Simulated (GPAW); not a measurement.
# XANES of KF at the potassium K edge

KF, cubic, space group Pm3̄m (No. 221), a = 3.259 Å. The absorbing K atom has eight F at 2.82 Å and six K at 3.26 Å as nearest neighbours. GPAW gave the spectrum, with LDA and dipole transitions into the empty bands. One of the 16 atoms of the repeated cell carries a full core hole. Each line is drawn as a Gaussian of 0.9 eV full width that widens to 3.5 eV at 25 eV.

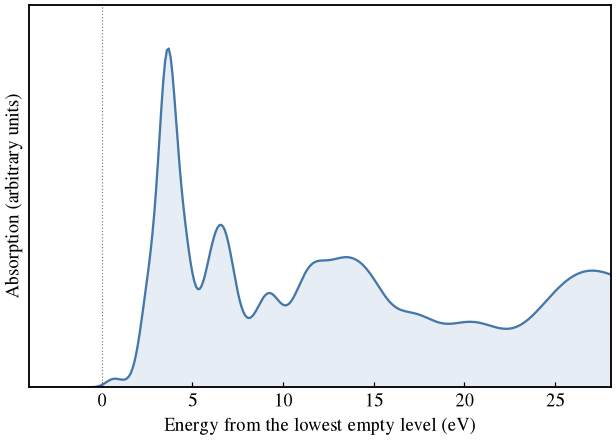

The dipole rule lets the 1s electron go into empty p states of the K atom alone. The curve peaks 3.7 eV above the lowest empty level; further maxima stand at 6.6 eV, 9.2 eV, 13.5 eV and 27.0 eV. The cell is small for a core hole: its images are 6.5 Å away. This is not the usual form of KF, which has the space group Fm3̄m.

Unless a measurement is named, the values are calculated.

Run times and hardware (GPAW, LDA, KF, cutoff 500 eV), all on 4 MPI ranks of Arm Neoverse V2, shared host:

| run | atoms | k-mesh | spectrum's k-mesh | empty bands | core hole | wall time |
| --- | --- | --- | --- | --- | --- | --- |
| SCF | 2 | 8×8×8 | – | – | – | 4.5 s |
| core-level spectrum | 16 | 3×3×3 | 4×4×4 | 167 | FCH | 2.5 min |
